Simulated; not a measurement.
## Phonons of SiC (Moissanite 3C, F-43m) against volume

Aim: how do the optical modes of SiC (Moissanite 3C, F-43m) move with volume?

Calculated with an electronic-structure code; DFT LDA, scalar-relativistic, plane waves, PAW; PAW set soft_1.

### Step 1. Starting point

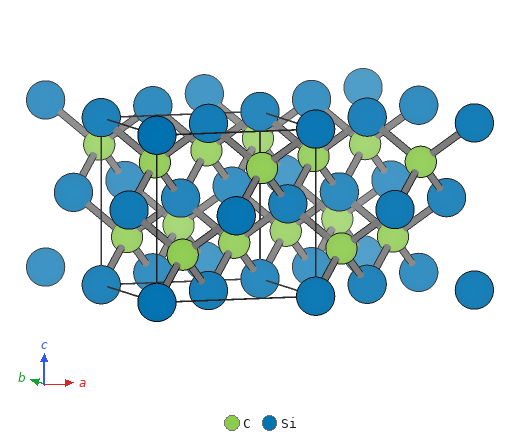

The cell as given, slightly off an axis (carbon green, silicon blue). 2×2×1 cells are drawn. This picture shows the conventional cell, with its axes. Bonds to atoms that aren't drawn are left out. Some periodic images of atoms are drawn too.

As a file:

```cif
data_structure
_symmetry_space_group_name_H-M 'P 1'
_symmetry_Int_Tables_number 1
_cell_length_a 3.0816
_cell_length_b 3.0816
_cell_length_c 3.0816
_cell_angle_alpha 60.000
_cell_angle_beta 60.000
_cell_angle_gamma 60.000
_cell_volume 20.69
loop_
_atom_site_label
_atom_site_type_symbol
_atom_site_fract_x
_atom_site_fract_y
_atom_site_fract_z
_atom_site_occupancy
C1 C 0.75000 0.75000 0.75000 1
Si2 Si 0.00000 0.00000 0.00000 1
```

### Step 2. Bringing the structure to rest

Harmonic phonons are second derivatives at a point where the forces vanish, and they are wanted at zero stress, so atoms and cell are relaxed first.

input.yaml reads:

```yaml
crystal:
  lattice:
    - [0.0, 2.179, 2.179]
    - [2.179, 0.0, 2.179]
    - [2.179, 2.179, 0.0]
  atoms:
    - { symbol: C, position: [0.75, 0.75, 0.75] }
    - { symbol: Si, position: [0.0, 0.0, 0.0] }
kpoints:
  mp_grid: { grid: [10, 10, 10] }
hamiltonian:
  xc: lda
  pseudopotentials: { kind: paw, paw: { folder: soft_1 }, xc_functional: pbe }
scf:
  occupations: { method: gaussian, width: 0.02 }
output:
  forces: true
  stress: true
  eigenvalues: true
relax:
  adjacent_minimum: "off"
  f_tol: 0.005
  max_steps: 80
  cell: { stress_tol: 0.05 }
```

On the command line:

```
$ dft run input.yaml --threads 4 --pin off --max-ram 10240MiB --backend cpu --events-out ev --progress --plain --runs-dir out
```

Numbers of over 12 decimals in the logs are rounded to 6 here.

Output:

```text
Engine: dft, aarch64-unknown-linux-gnu
Pseudopotentials: kind: paw
Pseudopotential: C, paw, valence charge 4, recommended cutoff 420 eV (normal), soft_1/C.paw
Pseudopotential: Si, paw, valence charge 4, recommended cutoff 420 eV (normal), soft_1/Si.paw
Functional definition: SPW92
  exchange = slater_x
  correlation = pw_c
Crystal: 2 atoms, lattice volume = 20.692 Å³
Basis set: ecut = 420 eV, 411 PW (Γ)
Bands: 8, of which v1, the nominal top of the filled ones, is band 4 counted from 1 (3 counted from 0)
Symmetry: 24 space group operations
Space group: F-43m (ITA 216), of the structure as read, at distance tolerance 2.7e-5 Å
k-points: 47 of 1000 (time reversal used)
Non-local potential: C, projectors of the file, l = 0: 2, l = 1: 2, l = 2: 1
Non-local potential: Si, projectors of the file, l = 0: 2, l = 1: 2, l = 2: 1
PAW form: soft (Blöchl's): semilocal exchange-correlation on the pseudo side does not see the compensation charge
PAW frozen core: C, regenerated for the run's functional, and the local potential with it (the file was generated under x = pbe(κ = 0.804, μ = 0.219515), c = pbe(β = 0.066725))
PAW frozen core: Si, regenerated for the run's functional, and the local potential with it (the file was generated under x = pbe(κ = 0.804, μ = 0.219515), c = pbe(β = 0.066725))
PAW one-centre angular grid: C, 110 points (default); XC on 64 Gauss nodes
PAW one-centre angular grid: Si, 110 points (default); XC on 64 Gauss nodes
Initial density: superposition of atomic densities (chi_scale 0.1, normalization cell, long waves kept (reshape's long-wave potential 0.00 eV rms))
Initial wavefunctions: pseudopotential atomic-orbital guess
Functional: x = slater, c = lda
SCF iter   1: F=—  HF=-853.735336 eV  |F-HF|=—  |Δ(HF+E_count)|=         —  Δρ=1.37e-1  dr2=4.76e0  ethr=3.10e-3  ⟨swp⟩=6.1  Hψ=3207  notcnv=0
preconditioner: auto → none  [insulator: Δε(μ)=3.327 eV  Ē_g=14.658 eV  σ=0.020 eV  W_gap=1.00  n_scr=0 (ndim 8)  ℏωp=23.1 eV  f_vac=0.000  D(μ)=0.00/eV (n_scr^D=0)  ε∞_Penn≈3.5]
SCF iter   2: F=—  HF=-852.310339 eV  |F-HF|=—  |Δ(HF+E_count)|=    1.42e0  Δρ=5.07e-2  dr2=3.54e-1  ethr=3.10e-3  ⟨swp⟩=3.1  Hψ=1305  notcnv=0
SCF iter   3: F=—  HF=-852.207830 eV  |F-HF|=—  |Δ(HF+E_count)|=   1.03e-1  Δρ=1.88e-2  dr2=3.86e-2  ethr=3.10e-3  ⟨swp⟩=2.3  Hψ=795  notcnv=0
SCF iter   4: F=—  HF=-852.199179 eV  |F-HF|=—  |Δ(HF+E_count)|=   8.65e-3  Δρ=1.34e-3  dr2=1.92e-4  ethr=4.82e-4  ⟨swp⟩=2.0  Hψ=561  notcnv=0
SCF iter   5: F=—  HF=-852.199252 eV  |F-HF|=—  |Δ(HF+E_count)|=   7.22e-5  Δρ=1.68e-4  dr2=1.88e-6  ethr=2.41e-6  ⟨swp⟩=2.4  Hψ=557  notcnv=0
SCF iter   6: F=—  HF=-852.199252 eV  |F-HF|=—  |Δ(HF+E_count)|=   2.36e-7  Δρ=3.53e-5  dr2=1.14e-7  ethr=1.25e-9  ⟨swp⟩=6.6  Hψ=2094  notcnv=0
SCF iter   7: F=-852.199252 eV  HF=-852.199252 eV  |F-HF|=4.22e-10  |Δ(HF+E_count)|=   2.86e-8  Δρ=5.35e-6  dr2=2.24e-9  ethr=1.25e-9  ⟨swp⟩=4.0  Hψ=1109  notcnv=0
SCF 1 converged in 7 iterations: F = -852.199252 eV  dr2 = 2.24e-9
  greatest PAW one-centre occupation: 0.639 electrons in one spin orbital (limit 2), on the C atom at site 0 (counted from 0), in its partial waves of l = 0
relax step   1: F+E_penalty+E_count = -852.19925176 eV  Δ(F+E_penalty+E_count) = +0.000e0 eV  max|allowed force component| = 3.516e-16 eV/Å  Δτ_max = 0.0000 Å  P = -4.419 GPa  Ω = 20.692 Å³  (7 SCF iters, dr2 threshold 1.00e-7 eV, accepted)
Crystal: 2 atoms, lattice volume = 20.475 Å³
Initial density: handed on by an earlier stage of this run
Initial wavefunctions: those handed on with the density
iter 1 solved again at ethr=2.35e-5 eV; its pass at ethr=3.10e-3 eV (dr2=1.88e-3 eV) is discarded
SCF iter   1: F=—  HF=-852.204583 eV  |F-HF|=—  |Δ(HF+E_count)|=         —  Δρ=2.69e-3  dr2=1.83e-3  ethr=2.35e-5  ⟨swp⟩=1.2  Hψ=3318  notcnv=0
preconditioner: auto → none  [insulator: Δε(μ)=1.345 eV  Ē_g=14.023 eV  σ=0.020 eV  W_gap=1.00  n_scr=0 (ndim 8)  ℏωp=23.2 eV  f_vac=0.000  D(μ)=0.00/eV (n_scr^D=0)  ε∞_Penn≈3.7]
SCF iter   2: F=—  HF=-852.204005 eV  |F-HF|=—  |Δ(HF+E_count)|=   5.77e-4  Δρ=7.58e-4  dr2=1.01e-4  ethr=2.29e-5  ⟨swp⟩=2.5  Hψ=729  notcnv=0
SCF iter   3: F=—  HF=-852.203972 eV  |F-HF|=—  |Δ(HF+E_count)|=   3.36e-5  Δρ=2.02e-4  dr2=7.12e-6  ethr=1.26e-6  ⟨swp⟩=2.6  Hψ=549  notcnv=0
SCF iter   4: F=-852.203968 eV  HF=-852.203968 eV  |F-HF|=2.13e-8  |Δ(HF+E_count)|=   3.32e-6  Δρ=2.20e-5  dr2=6.05e-8  ethr=2.50e-9  ⟨swp⟩=3.3  Hψ=1664  notcnv=0
SCF 2 converged in 4 iterations: F = -852.203968 eV  dr2 = 6.05e-8
  greatest PAW one-centre occupation: 0.641 electrons in one spin orbital (limit 2), on the C atom at site 0 (counted from 0), in its partial waves of l = 0
relax step   2: F+E_penalty+E_count = -852.20396844 eV  Δ(F+E_penalty+E_count) = -4.717e-3 eV  max|allowed force component| = 1.342e-16 eV/Å  Δτ_max = 0.0000 Å  P = -2.105 GPa  Ω = 20.475 Å³  energy of the carried Pulay correction = +2.774e-4 eV  (4 SCF iters, dr2 threshold 2.00e-7 eV, accepted)
Crystal: 2 atoms, lattice volume = 20.281 Å³
iter 1 solved again at ethr=1.93e-5 eV; its pass at ethr=3.10e-3 eV (dr2=1.55e-3 eV) is discarded
SCF iter   1: F=—  HF=-852.205971 eV  |F-HF|=—  |Δ(HF+E_count)|=         —  Δρ=2.45e-3  dr2=1.51e-3  ethr=1.93e-5  ⟨swp⟩=1.2  Hψ=3285  notcnv=0
preconditioner: auto → none  [insulator: Δε(μ)=1.334 eV  Ē_g=14.110 eV  σ=0.020 eV  W_gap=1.00  n_scr=0 (ndim 8)  ℏωp=23.3 eV  f_vac=0.000  D(μ)=0.00/eV (n_scr^D=0)  ε∞_Penn≈3.7]
SCF iter   2: F=—  HF=-852.205494 eV  |F-HF|=—  |Δ(HF+E_count)|=   4.77e-4  Δρ=6.83e-4  dr2=7.97e-5  ethr=1.88e-5  ⟨swp⟩=2.5  Hψ=729  notcnv=0
SCF iter   3: F=—  HF=-852.205466 eV  |F-HF|=—  |Δ(HF+E_count)|=   2.81e-5  Δρ=1.87e-4  dr2=5.90e-6  ethr=9.96e-7  ⟨swp⟩=2.6  Hψ=547  notcnv=0
SCF iter   4: F=-852.205463 eV  HF=-852.205463 eV  |F-HF|=1.86e-8  |Δ(HF+E_count)|=   2.76e-6  Δρ=2.06e-5  dr2=5.32e-8  ethr=2.50e-9  ⟨swp⟩=3.2  Hψ=1567  notcnv=0
SCF 3 converged in 4 iterations: F = -852.205463 eV  dr2 = 5.32e-8
  greatest PAW one-centre occupation: 0.642 electrons in one spin orbital (limit 2), on the C atom at site 0 (counted from 0), in its partial waves of l = 0
relax step   3: F+E_penalty+E_count = -852.20546310 eV  Δ(F+E_penalty+E_count) = -1.495e-3 eV  max|allowed force component| = 1.295e-16 eV/Å  Δτ_max = 0.0000 Å  P = +0.062 GPa  Ω = 20.281 Å³  energy of the carried Pulay correction = +5.272e-4 eV  (4 SCF iters, dr2 threshold 2.00e-7 eV, accepted)
[...]
relax step   4: F+E_penalty+E_count = -852.20545710 eV  Δ(F+E_penalty+E_count) = +5.994e-6 eV  max|allowed force component| = 2.220e-16 eV/Å  Δτ_max = 0.0000 Å  P = +0.000 GPa  Ω = 20.286 Å³  energy of the carried Pulay correction = +5.201e-4 eV  (3 SCF iters, dr2 threshold 9.49e-9 eV, accepted)
Initial wavefunctions: pseudopotential atomic-orbital guess (no wavefunctions were taken with the density)
iter 1 solved again at ethr=1.23e-7 eV; its pass at ethr=3.10e-3 eV (dr2=9.87e-6 eV) is discarded
SCF iter   1: F=—  HF=-852.204955 eV  |F-HF|=—  |Δ(HF+E_count)|=         —  Δρ=6.28e-5  dr2=1.06e-7  ethr=1.23e-7  ⟨swp⟩=3.1  Hψ=4431  notcnv=0
preconditioner: auto → none  [insulator: Δε(μ)=1.301 eV  Ē_g=14.096 eV  σ=0.020 eV  W_gap=1.00  n_scr=0 (ndim 8)  ℏωp=23.3 eV  f_vac=0.000  D(μ)=0.00/eV (n_scr^D=0)  ε∞_Penn≈3.7]
SCF iter   2: F=—  HF=-852.204955 eV  |F-HF|=—  |Δ(HF+E_count)|=   4.73e-7  Δρ=3.11e-5  dr2=2.49e-8  ethr=1.32e-9  ⟨swp⟩=2.3  Hψ=554  notcnv=0
SCF iter   3: F=—  HF=-852.204955 eV  |F-HF|=—  |Δ(HF+E_count)|=   2.85e-8  Δρ=7.71e-6  dr2=5.09e-9  ethr=3.11e-10  ⟨swp⟩=2.0  Hψ=537  notcnv=0
SCF iter   4: F=-852.204955 eV  HF=-852.204955 eV  |F-HF|=6.82e-13  |Δ(HF+E_count)|=  1.96e-10  Δρ=5.50e-7  dr2=1.79e-11  ethr=1.00e-12  ⟨swp⟩=4.9  Hψ=1815  notcnv=0
SCF 5 converged in 4 iterations: F = -852.204955 eV  dr2 = 1.79e-11
relax step   5: F+E_penalty+E_count = -852.20495544 eV  Δ(F+E_penalty+E_count) = +5.017e-4 eV  max|allowed force component| = 1.850e-16 eV/Å  Δτ_max = 0.0000 Å  P = -0.041 GPa  Ω = 20.286 Å³  stress off target by 4.07e-2 GPa  SCF on the basis re-selected at this cell (its energy is not comparable with the rows above)  (4 SCF iters)
basis re-selected at this cell: Δ(F+E_penalty+E_count) = +5.017e-4 eV, ΔP = -0.041 GPa vs the last step (what re-selecting the basis moved, of the pressure what is left beyond the Pulay correction that the steps carried, after the strain that the cell walked since its last selection, with what the two solves' SCF thresholds leave and, on support functions, any second-order correction that the steps lacked; it is no m [...]
SCF converged after 4 iterations
Free energy (F): -852.204955 eV
Harris-Foulkes:  -852.204955 eV  (|F-HF|=6.82e-13)
Internal energy: -852.204955 eV  (E = F + TS)
E sigma→0 (E₀):  -852.204955 eV
Fermi energy:    10.146731 eV
--- Per-component energies (eV) ---
  E_band       = 28.623210
  E_kinetic    = 134.314712
  E_local      = -95.856426  (includes V_loc(G=0)·N_el)
  E_nonlocal   = 47.391120
  E_hartree    = 31.336274
  E_xc         = -105.209988
  E_vxc        = -109.124426  (∫ρ·V_xc dr)
  E_paw        = -577.657827  (= ΣΔE_a)
  E_vpaw       = -10.774355  (= ΣTr[D̂ρ^β])
  E_aug_tail   = 0.000048  (compensation charges beyond the density's cutoff)
  E_ewald      = -286.670032
  E_core_change = 0.147163  (= ΣΔE_core)
  E_smearing   = -0.000000  (= −TS)
  E_closure    = 0.000000  (closes the sum)
  Σ components = -852.204955   (vs F -852.204955, Δ=0.00e0)
--- Forces (eV/Å), atoms counted from 1 ---
  atom   1  C      0.00000000    -0.00000000    -0.00000000
  atom   2  Si    -0.00000000    -0.00000000     0.00000000
  max |Σ_I F_I| component: 5.09e-17 eV/Å
--- Stress (GPa, compression-positive) ---
       -0.040655       0.000000       0.000000
        0.000000      -0.040655       0.000000
       -0.000000       0.000000      -0.040655
  P = ⅓ Tr σ = -0.0407 GPa (-0.407 kbar)
--- Band table (eV; the first three rows and the last of 47) ---
  k-point 0: bands = ["-5.9834", "9.4964", "9.4964", "9.4964", "15.9893", "16.8289", "16.8289", "16.8289"]
  k-point 1: bands = ["-5.7843", "8.4950", "9.3614", "9.3614", "16.1727", "17.0735", "17.0735", "17.1538"]
  k-point 2: bands = ["-5.1953", "6.3654", "9.0513", "9.0513", "15.8219", "17.4293", "17.4293", "18.3660"]
  k-point 46: bands = ["-0.5599", "2.3083", "4.5896", "4.8244", "14.1450", "17.5559", "19.5945", "20.7197"]
--- Relaxed structure (4 steps of the walk, 4 accepted, 1 SCFs on fresh bases) ---
  F+E_penalty+E_count = -852.20495544 eV   max|allowed force component| = 1.850e-16 eV/Å   (the final SCF, on the basis selected at the relaxed cell)
  cell:  # Å, volume = 20.2862 Å³
    - [0, 2.164662, 2.164662]
    - [2.164662, 0, 2.164662]
    - [2.164662, 2.164662, 0]
  atoms:
    - { symbol: C, position: [0.750000, 0.750000, 0.750000] }
    - { symbol: Si, position: [0, 0, 0] }
```

Run time: 2 s. Hardware: 4 threads of Arm Neoverse V1, shared host; peak memory 0.28 GiB; 6.7 s of CPU time.

The steps of the relaxation:

| step | energy less that of the first step (eV) | largest force component (eV/Å) | pressure (GPa) | volume (Å³) |
| --- | --- | --- | --- | --- |
| 1 | 0.0000 | 0.0000 | -4.42 | 20.69 |
| 2 | -0.0047 | 0.0000 | -2.11 | 20.47 |
| 3 | -0.0062 | 0.0000 | 0.06 | 20.28 |
| 4 | -0.0062 | 0.0000 | 0.00 | 20.29 |
| 5* | -0.0057 | 0.0000 | -0.04 | 20.29 |

Relaxation steps marked * repeat the geometry before them on a plane-wave basis chosen anew for their cell, so energy and pressure can jump there.

The run keeps the 24 symmetry operations that it works with, so distortions that break them were not tested.

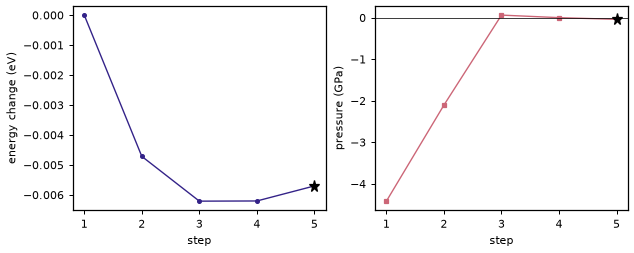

Energy and pressure along the relaxation. Stars mark steps on a basis chosen anew.

| conventional cell, symmetrised | before | after | change |
| --- | --- | --- | --- |
| a (Å) | 4.358 | 4.329 | -0.7 % |
| b (Å) | 4.358 | 4.329 | -0.7 % |
| c (Å) | 4.358 | 4.329 | -0.7 % |
| volume (Å³/atom) | 10.35 | 10.14 | -2.0 % |

Final coordinates:

```
C Si
1.0
     0.00000    2.16466    2.16466
     2.16466    0.00000    2.16466
     2.16466    2.16466    0.00000
C Si
1 1
Direct
  0.75000 0.75000 0.75000
  0.00000 0.00000 0.00000
```

Numbers from this step:

```
pressure          : -0.04065 GPa
gap on the k-mesh : 1.301 eV
volume per atom   : 10.14 Å³
```

In this step the volume went from 10.35 to 10.14 Å³/atom.

### Step 3. Tight relaxation

Phonons need small forces and stress, so the relaxation is finished with tight tolerances on 12×12×12 k points.

input.yaml, the sections that differ from step 2:

```yaml
crystal:
  lattice:
    - [0.0, 2.164662463, 2.164662463]
    - [2.164662463, 0.0, 2.164662463]
    - [2.164662463, 2.164662463, 0.0]
  atoms:
    - { symbol: C, position: [0.75, 0.75, 0.75] }
    - { symbol: Si, position: [0.0, 0.0, 0.0] }
kpoints:
  mp_grid: { grid: [12, 12, 12] }
scf:
  occupations: { method: fixed }
relax:
  adjacent_minimum: "off"
  f_tol: 0.001
  max_steps: 60
  cell: { stress_tol: 0.01 }
# hamiltonian, output: as in step 2
```

Output:

```text
[...]
Crystal: 2 atoms, lattice volume = 20.286 Å³
Basis set: ecut = 420 eV, 411 PW (Γ)
Bands: 8, of which v1, the nominal top of the filled ones, is band 4 counted from 1 (3 counted from 0)
Symmetry: 24 space group operations
[...]
k-points: 72 of 1728 (time reversal used)
[...]
0.000000       0.000000      -0.000045
  P = ⅓ Tr σ = -0.0000 GPa (-0.000 kbar)
--- Band table (eV; the first three rows and the last of 72) ---
[...]
--- Relaxed structure (3 steps of the walk, 3 accepted, 1 SCFs on fresh bases) ---
[...]
cell:  # Å, volume = 20.2826 Å³
    - [0, 2.164534, 2.164534]
    - [2.164534, 0, 2.164534]
    - [2.164534, 2.164534, 0]
  atoms:
    - { symbol: C, position: [0.75, 0.75, 0.75] }
    - { symbol: Si, position: [0, 0, 0] }
[key lines of the parts left out:]
SCF converged after 4 iterations
Free energy (F): -852.205128 eV
Fermi energy:    9.498478 eV
```

Run time: 2.1 s. Hardware: 4 threads; peak memory 0.28 GiB.

Little changed from the start: no atom moved by 0.005 Å and no cell edge by 0.1 %.

This step gave:

| Property | Result |
| --- | --- |
| pressure | -4.45e-5 GPa |

The forces vanish by symmetry and the pressure is 0.000 GPa, within the tolerances set. The cell now holds 10.14 Å³/atom.

[end of part 1 of 3]

[Logs are printed without paths, hosts, clocks, repeated set-up lines and the standing remarks that a program may print on its own settings, such as how far it seeks lower states.]

[Hosts, paths, dates, database ids (printed as entryN), source tags and the programs' standing remarks are cut or masked in the printed files.]
